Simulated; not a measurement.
# Al₂O₃: the best doping with holes

Al₂O₃ (space group R3m, No. 160), a = 3.020 Å and c = 17.337 Å, at 300 K. Bands from Quantum ESPRESSO (PBEsol, 12 × 12 × 12 k-points) were interpolated to a fine mesh. The curves assume rigid bands and one relaxation time τ for all carriers. The cell was relaxed with the same functional.

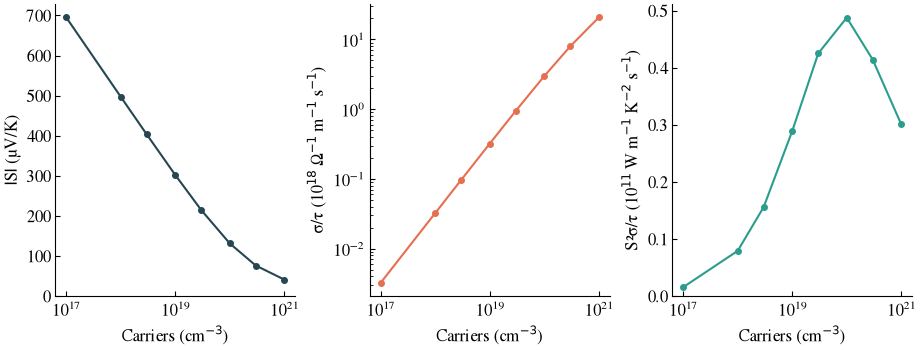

More holes conduct better but lower |S|; S²σ weighs the two. Of the dopings shown, 10²⁰ cm⁻³ gives the largest S²σ/τ, 4.88 × 10¹⁰ W m⁻¹ K⁻² s⁻¹, with |S| = 131 µV/K. To turn this into a power factor one needs τ, which these bands don't give: with τ = 10 fs it would be 4.9 µW cm⁻¹ K⁻². A crystal with so wide a gap can hardly be doped like this; the curves show what its bands alone would give. Holes in wide-gap oxides tend to be trapped, so they may not conduct in bands at all. Al₂O₃ normally takes another structure (R3̄c).

Unless a measurement is named, the values are calculated.

Wall times in the study that this comes from, which may hold more runs than are used here (Quantum ESPRESSO's pw.x, PBEsol, Al2O3, 5 atoms, cutoff 45 Ry), all on 4 MPI ranks of Arm Neoverse V1, shared host:

| run | k-mesh | dense mesh | runs | wall time |
| --- | --- | --- | --- | --- |
| SCF | 9×9×9 | – | 2 | 36 to 42 s each |
| cell relaxation | 9×9×9 | – | 1 | 4.3 min |
| states at fixed density | 12×12×12 | 12×12×12 | 1 | 48 s |
| bands at fixed density | – | – | 4 | 5.6 to 38 s each |

Each time is that of one step. Some steps read the files of earlier runs, which need not all be listed here.

[This study's Quantum ESPRESSO runs used version 7.5.]
